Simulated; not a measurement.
System: rocksalt KF, space group Fm-3m (No. 225), 2 atoms in the primitive cell, in a cell relaxed beforehand; cubic a = 5.308 Å. Here the cell is stretched along z by ±0.5 %, with x and y held, and the atoms are carried along without relaxing. Level of theory: PBEsol, built-in PAW set, no spin polarisation, no spin-orbit coupling, 8×8×8 k mesh, 420 eV cutoff, fixed occupations.

Unstrained, the conduction levels that are followed lie 6.15 eV (Γ) and 8.13 eV (X) above the valence top at Γ.

**How will the band edges respond?**

For each 1 % of strain: −51 meV at Γ, +18 meV at X [001] and −18 meV at X [100]/[010]. For the X levels E[001] − E[100] = Ξu (εzz − εxx), and the splitting is +35 meV for 1 %, so Ξu = 3.5 eV. The threefold valence top splits at 16 meV for each 1 % of strain; under tension the single level lies below the pair. With E(single) − E(pair) = 3b (εzz − εxx), b = −0.53 eV.

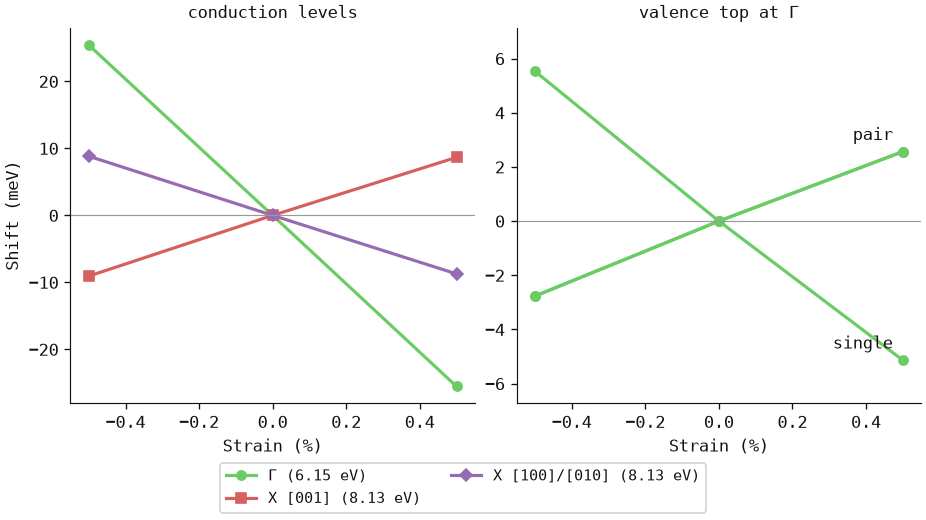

Shifts of the lowest conduction level at the points named, against the centre of the valence top at Γ (unstrained energies in the legend), and the splitting of that top about its centre. Directions are on the cubic axes.

The PAW data sets were made with another functional. LDA, GGA and most meta-GGA functionals understate gaps. Spin-orbit coupling, left out here, splits this threefold top even without strain.

Cost: 3 timed runs behind this (inputs of 2 atoms) took 1.1 to 1.7 s of wall time each, on one thread of Intel Xeon Platinum 8488C (Sapphire Rapids). Launch command: `dft run input.yaml --threads 1 --pin off --max-ram 3072MiB --backend cpu --events-out ev --progress --plain --runs-dir out`. The hosts were shared, so the times are rough. The program was a development build.
